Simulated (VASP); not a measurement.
# SiC: density of states

Moissanite (SiC) (space group P6₃mc, No. 186), a = 3.070 Å and c = 5.038 Å. Calculated in VASP with the PBE-D3(BJ) functional (15 × 15 × 8 k-points). The cell was relaxed with PBE-D3(BJ). Zero is the top of the valence band.

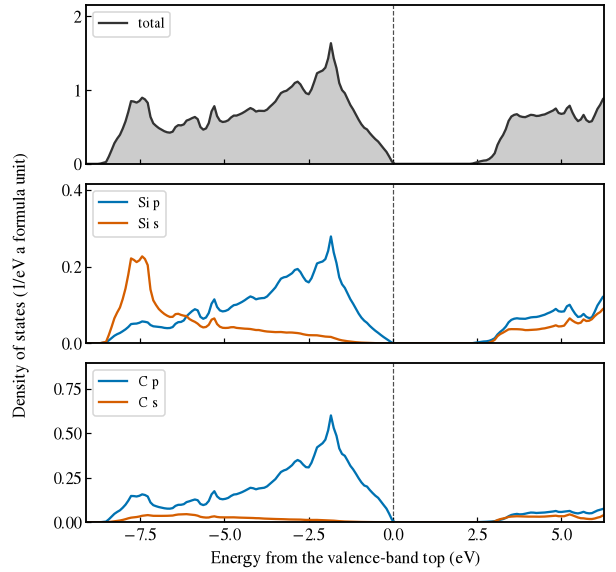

A gap of 2.26 eV parts the filled from the empty states on this mesh. From about −8.6 eV up to zero the filled states follow one another without a break and hold 6 electrons a formula unit. The run's other 2 electrons a formula unit lie deeper. PBE as a rule gives too small a gap, so the measured one is probably larger. What lies between the atoms' spheres is in the total alone. SiC usually takes another structure.

Measured cost: 19 s on 4 MPI ranks of Intel Xeon Platinum 8175M at 2.50GHz (Skylake/Cascade Lake), shared host (VASP, SCF and DOS, PBE+D3(BJ), SiC, 4 atoms, k-mesh 15×15×8, cutoff 520 eV).
